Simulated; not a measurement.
## Angle-resolved view of the (111) face of fcc Al (5-atom slab)

Aim: the bands that angle-resolved photoemission would see on the (111) face of fcc Al (5-atom slab), and the vacuum level.

From the literature, measured:
- Work function, clean Al(111): 4.24 eV (quoted literature experimental value). Quoted in “Microstructure, Corrosion and Mechanical Properties of TiC Particles/Al-5Mg Composite Fillers for Tungsten Arc Welding of 5083 Aluminum Alloy”, 2019, pmc:6766326.

Method: DFT, PBEsol, plane-wave PAW, scalar-relativistic; PAW set soft_1.

## (1) Set-up

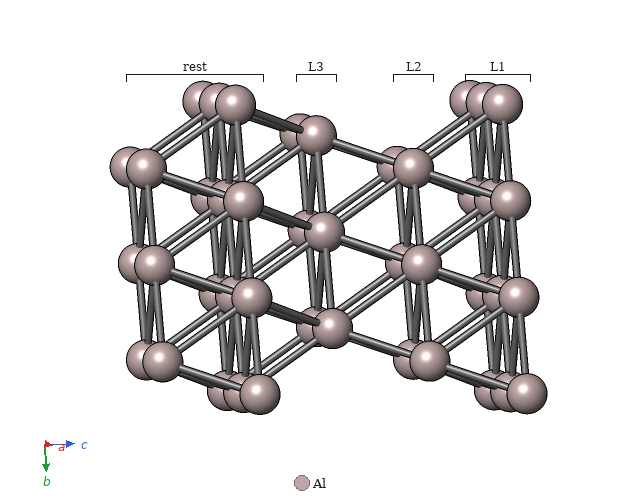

Start, viewed from the side, with the c axis across the page; aluminium light grey. 2×3×1 cells are drawn. Some periodic images of atoms are drawn too.

The cell holds 5 atoms: 5 Al. Its edges and angles: a = 2.864 Å, b = 2.864 Å, c = 23.353 Å, α = 90.0°, β = 90.0°, γ = 60.0°. It derives from Al. How the cell was made: stoichiometric; both faces alike; layers: 5. Regions: L1, 1 atom (1 Al); L2, 1 atom (1 Al); L3, 1 atom (1 Al); rest, 2 atoms (2 Al). Vacuum lies along c.

## (2) Relaxation

The cut or typed positions aren't at rest, and spectra shift with geometry, so the relaxation comes first. 1 atoms are held to stand for the bulk.

Contents of input.yaml:

```yaml
crystal:
  lattice:
    - [2.8637824638, 0.0, 0.0]
    - [1.4318912319, 2.4801083646, 0.0]
    - [0.0, 0.0, 23.3530743609]
  atoms:
    - { symbol: Al, position: [0.0, 0.0, 0.700253599] }
    - { symbol: Al, position: [0.666666667, 0.666666667, 0.600126799] }
    - { symbol: Al, position: [0.333333333, 0.333333333, 0.5] }
    - { symbol: Al, position: [0.0, 0.0, 0.399873201] }
    - { symbol: Al, position: [0.666666667, 0.666666667, 0.299746401] }
kpoints:
  mp_grid: { grid: [12, 12, 1] }
scf:
  occupations: { method: fermi_dirac, width: 0.05 }
  n_extra_bands: 8
hamiltonian:
  xc: pbesol
  pseudopotentials: { kind: paw, paw: { folder: soft_1 }, xc_functional: pbe }
output:
  forces: true
  write_potential: true
  volumetric_format: []
relax:
  f_tol: 0.03
  max_steps: 45
  constraints: [{ sites: [2] }]
```

Run with:

```bash
> dft run input.yaml --threads 4 --pin off --max-ram 11264MiB --backend cpu --events-out ev --progress --plain --runs-dir out
```

Numbers of over 12 decimals in the logs are rounded to 6 here.

Log:

```text
scf.n_extra_bands = 8 over 8 filled bands (N_el = 15.0): the run solves 16 bands
Engine: dft, aarch64-unknown-linux-gnu
Pseudopotentials: kind: paw
Pseudopotential: Al, paw, valence charge 3, recommended cutoff 420 eV (normal), soft_1/Al.paw
Functional definition: PBEsol
  exchange = pbesol_x
  correlation = pbesol_c
Crystal: 5 atoms, lattice volume = 165.865 Å³
Basis set: ecut = 420 eV, 3271 PW (Γ), exchange–correlation on 40×40×320 points (8 copies of the dense FFT grid, shifted against one another)
Bands: 16, of which v1, the nominal top of the filled ones, is band 8 counted from 1 (7 counted from 0)
Symmetry: 12 space group operations
Space group: P-3m1 (ITA 164), of the structure as read, at distance tolerance 5.5e-5 Å
k-points: 19 of 144
Non-local potential: Al, projectors of the file, l = 0: 2, l = 1: 2, l = 2: 1
PAW form: soft (Blöchl's): semilocal exchange-correlation on the pseudo side does not see the compensation charge
PAW frozen core: Al, regenerated for the run's functional, and the local potential with it (the file was generated under x = pbe(κ = 0.804, μ = 0.219515), c = pbe(β = 0.066725))
PAW one-centre angular grid: Al, 110 points (default); XC on 64 Gauss nodes
Initial density: superposition of atomic densities (neutral atoms: chi_scale 0, normalization atom)
Initial wavefunctions: pseudopotential atomic-orbital guess
Functional: x = pbesol(κ = 0.804, μ = 0.123457), c = pbesol(β = 0.046)
SCF iter   1: F=—  HF=-2622.618687 eV  |F-HF|=—  |Δ(HF+E_count)|=         —  Δρ=1.94e-2  dr2=5.94e0  ethr=3.10e-3  ⟨swp⟩=10.1  Hψ=2634  notcnv=0  defer=3
preconditioner: auto → LDOS  [metal: Δε(μ)=0.050 eV  Ē_g=7.966 eV  σ=0.050 eV  W_gap=0.25  n_scr=12 (ndim 8)  ℏωp=11.2 eV  f_vac=0.375  D(μ)=3.03/eV (n_scr^D=12)  β→1.0]
SCF iter   2: F=—  HF=-2621.897998 eV  |F-HF|=—  |Δ(HF+E_count)|=   7.21e-1  Δρ=7.78e-3  dr2=1.78e-1  ethr=3.10e-3  ⟨swp⟩=3.8  Hψ=724  notcnv=0  defer=42
SCF iter   3: F=—  HF=-2621.895127 eV  |F-HF|=—  |Δ(HF+E_count)|=   2.87e-3  Δρ=1.81e-3  dr2=3.62e-2  ethr=1.19e-3  ⟨swp⟩=2.4  Hψ=465  notcnv=0  defer=42
SCF iter   4: F=—  HF=-2621.889557 eV  |F-HF|=—  |Δ(HF+E_count)|=   5.57e-3  Δρ=4.36e-4  dr2=2.01e-3  ethr=2.41e-4  ⟨swp⟩=2.7  Hψ=463  notcnv=0  defer=42
SCF iter   5: F=—  HF=-2621.889309 eV  |F-HF|=—  |Δ(HF+E_count)|=   2.48e-4  Δρ=9.77e-5  dr2=9.21e-5  ethr=1.34e-5  ⟨swp⟩=2.1  Hψ=403  notcnv=0  defer=42
SCF iter   6: F=-2621.889299 eV  HF=-2621.889301 eV  |F-HF|=2.72e-6  |Δ(HF+E_count)|=   7.67e-6  Δρ=1.59e-5  dr2=3.93e-6  ethr=1.50e-7  ⟨swp⟩=11.9  Hψ=2239  notcnv=0
SCF 1 converged in 6 iterations: F = -2621.889299 eV  dr2 = 3.93e-6
  Residual-converged pass: ⟨swp⟩=1.1  Hψ=381  notcnv=0  max |occ|·‖R‖ = 6.5e-9 eV (tolerance 1.0e-8 eV)  dr2=3.93e-6  dr2_onsite=1.01e-8  max |Δocc| = 4.3e-11
  greatest PAW one-centre occupation: 0.464 electrons in one spin orbital (limit 2), on the Al atom at site 4 (counted from 0), in its partial waves of l = 0
relax step   1: F+E_penalty+E_count = -2621.88929857 eV  Δ(F+E_penalty+E_count) = +0.000e0 eV  max|allowed force component| = 8.283e-2 eV/Å  Δτ_max = 0.0000 Å  (6 SCF iters, dr2 threshold 2.25e-5 eV, accepted)
Initial density: handed on by an earlier stage of this run
Initial wavefunctions: those handed on with the density
iter 1 solved again at ethr=3.25e-4 eV; its pass at ethr=3.10e-3 eV (dr2=4.87e-2 eV) is discarded
SCF iter   1: F=—  HF=-2621.895777 eV  |F-HF|=—  |Δ(HF+E_count)|=         —  Δρ=1.30e-3  dr2=5.05e-2  ethr=3.25e-4  ⟨swp⟩=1.8  Hψ=1402  notcnv=0  defer=40
preconditioner: auto → LDOS  [metal: Δε(μ)=0.066 eV  Ē_g=7.709 eV  σ=0.050 eV  W_gap=0.31  n_scr=12 (ndim 8)  ℏωp=11.2 eV  f_vac=0.394  D(μ)=2.10/eV (n_scr^D=10)  β→1.0]
SCF iter   2: F=—  HF=-2621.892890 eV  |F-HF|=—  |Δ(HF+E_count)|=   2.89e-3  Δρ=3.33e-4  dr2=6.71e-4  ethr=3.25e-4  ⟨swp⟩=1.5  Hψ=284  notcnv=0  defer=40
SCF iter   3: F=—  HF=-2621.892616 eV  |F-HF|=—  |Δ(HF+E_count)|=   2.74e-4  Δρ=1.10e-4  dr2=1.57e-4  ethr=4.48e-6  ⟨swp⟩=2.0  Hψ=437  notcnv=0  defer=40
SCF iter   4: F=—  HF=-2621.892607 eV  |F-HF|=—  |Δ(HF+E_count)|=   8.64e-6  Δρ=2.99e-5  dr2=2.38e-5  ethr=1.05e-6  ⟨swp⟩=1.3  Hψ=270  notcnv=0  defer=40
SCF iter   5: F=—  HF=-2621.892620 eV  |F-HF|=—  |Δ(HF+E_count)|=   1.32e-5  Δρ=4.98e-6  dr2=2.40e-7  ethr=1.58e-7  ⟨swp⟩=1.3  Hψ=298  notcnv=0  defer=40
SCF iter   6: F=-2621.892621 eV  HF=-2621.892621 eV  |F-HF|=2.55e-8  |Δ(HF+E_count)|=   2.12e-7  Δρ=2.10e-6  dr2=3.41e-8  ethr=6.67e-10  ⟨swp⟩=10.1  Hψ=1687  notcnv=0
SCF 2 converged in 6 iterations: F = -2621.892621 eV  dr2 = 3.41e-8
relax step   2: F+E_penalty+E_count = -2621.89262057 eV  Δ(F+E_penalty+E_count) = -3.322e-3 eV  max|allowed force component| = 1.960e-2 eV/Å  Δτ_max = 0.0377 Å  (6 SCF iters, accepted)
NSCF: frozen V_eff on 19 k-points
the band table was solved once a step of the walk had ended and its energy, with any forces and stress, was formed, with the checks that follow a solve (3133 applications of the Hamiltonian). They found nothing against the state; the energy, forces and stress were not computed again (output.eigenvalues in the input reference)
WARN: The output density's exchange-correlation potential varies sharply where the density is thin. Do not read a vacuum level from v_tot or v_xc, or from such a field of the output density. On a cell that repeats whose density bears no net charge and no dipole along the vacuum's axis use v_es (v_loc + v_h of the components); under efield.dipole_correction with no amplitude use v_es + v_field, which holds any externa [...]
SCF converged after 6 iterations
Free energy (F): -2621.892621 eV
Harris-Foulkes:  -2621.892621 eV  (|F-HF|=2.55e-8)
Internal energy: -2621.874115 eV  (E = F + TS)
E sigma→0 (E₀):  -2621.883368 eV
Entropy (-TS):   -0.018505 eV (-3.701 meV/atom)
Fermi energy:    1.876315 eV
--- Per-component energies (eV) ---
  E_band       = -35.157216
  E_kinetic    = 109.034410
  E_local      = -2800.811828  (includes V_loc(G=0)·N_el)
  E_nonlocal   = 50.557604
  E_hartree    = 1383.442104
  E_xc         = -184.705093
  E_vxc        = -143.678250  (∫ρ·V_xc dr)
  E_paw        = -2283.415076  (= ΣΔE_a)
  E_vpaw       = -17.138117  (= ΣTr[D̂ρ^β])
  E_aug_tail   = -0.000013  (compensation charges beyond the density's cutoff)
  E_ewald      = 1103.928081
  E_core_change = 0.095695  (= ΣΔE_core)
  E_smearing   = -0.018505  (= −TS)
  E_closure    = -0.000000  (closes the sum)
  Σ components = -2621.892621   (vs F -2621.892621, Δ=0.00e0)
--- Forces (eV/Å), atoms counted from 1 ---
  atom   1  Al    -0.00000000     0.00000000    -0.01960493
  atom   2  Al    -0.00000000     0.00000000     0.00717689
  atom   3  Al     0.00000000    -0.00000000     0.00000000
  atom   4  Al     0.00000000    -0.00000000    -0.00717689
  atom   5  Al     0.00000000    -0.00000000     0.01960493
  max |Σ_I F_I| component: 9.25e-18 eV/Å
--- Band table (eV; the first three rows and the last of 19) ---
  k-point 0: bands = [... 4 lower, -3.6916, -1.6725, 0.7889, 3.1388, 4.9894, 6.1177, 6.2845, 8.2887, ... 4 higher]
  k-point 1: bands = [... 4 lower, -3.5279, -1.5165, 0.9446, 3.2917, 5.1465, 6.2781, 6.4442, 8.4308, ... 4 higher]
  k-point 2: bands = [... 4 lower, -3.0389, -1.0491, 1.4064, 3.7348, 5.5807, 6.6500, 6.8621, 7.1907, ... 4 higher]
  k-point 18: bands = [... 4 lower, -0.5355, -0.5355, 0.2881, 0.2881, 0.7904, 1.5708, 2.5246, 2.5246, ... 4 higher]
--- Relaxed structure (2 steps of the walk, 2 accepted, 0 SCFs on fresh bases) ---
  F+E_penalty+E_count = -2621.89262057 eV   max|allowed force component| = 1.960e-2 eV/Å
  atoms:
    - { symbol: Al, position: [-2.667026548389419e-19, -1.1102230256591327e-18, 0.698856] }
    - { symbol: Al, position: [0.666667, 0.666667, 0.598512] }
    - { symbol: Al, position: [0.333333, 0.333333, 0.5] }
    - { symbol: Al, position: [-2.0847473736843017e-18, -1.1102230256591325e-18, 0.401488] }
    - { symbol: Al, position: [0.666667, 0.666667, 0.301144] }
```

Run time: 2.3 s. Hardware: 4 threads of Arm Neoverse V1, shared host; peak memory 0.43 GiB.

Relaxation path:

```tsv
step	energy less that of the first step (eV)	largest force component (eV/Å)
1	0.0000	0.0828
2	-0.0033	0.0196
```

The run keeps the 12 symmetry operations that it works with, so distortions that break them were not tested.

The atoms that moved most (Å):

```tsv
atom	dx	dy	dz	length
Al4	0.000	0.000	0.038	0.038
Al2	0.000	0.000	-0.038	0.038
Al5	0.000	0.000	0.033	0.033
Al1	0.000	0.000	-0.033	0.033
```

The relaxed structure:

```cif
data_structure
_symmetry_space_group_name_H-M 'P 1'
_symmetry_Int_Tables_number 1
_cell_length_a 2.8638
_cell_length_b 2.8638
_cell_length_c 23.3531
_cell_angle_alpha 90.000
_cell_angle_beta 90.000
_cell_angle_gamma 60.000
_cell_volume 165.86
loop_
_atom_site_label
_atom_site_type_symbol
_atom_site_fract_x
_atom_site_fract_y
_atom_site_fract_z
_atom_site_occupancy
Al1 Al 0.00000 0.00000 0.69886 1
Al2 Al 0.66667 0.66667 0.59851 1
Al3 Al 0.33333 0.33333 0.50000 1
Al4 Al 0.00000 0.00000 0.40149 1
Al5 Al 0.66667 0.66667 0.30114 1
```

Numbers from this step:

- free energy: -2621.8926 eV
- energy at zero smearing: -2621.8834 eV
- smearing term TS: 0.01851 eV
- Fermi energy: 1.876 eV
- symmetry operations: 12
- work function, upper face: 4.182 eV
- work function, lower face: 4.182 eV

The relaxation ends 0.7 meV an atom lower, with a largest force component of 0.020 eV/Å on the free atoms.

(Continued in part 2 of 2.)

[Logs are printed without paths, hosts, clocks, repeated set-up lines and the standing remarks that a program may print on its own settings, such as how far it seeks lower states.]

[Hosts, paths, dates, database ids (printed as entryN), source tags and the programs' standing remarks are cut or masked in the printed files.]

[Maps of the electrostatic potential energy from the program leave out the sawtooth potential of an applied field or a dipole correction, so their vacuum need not be flat; work functions include it.]
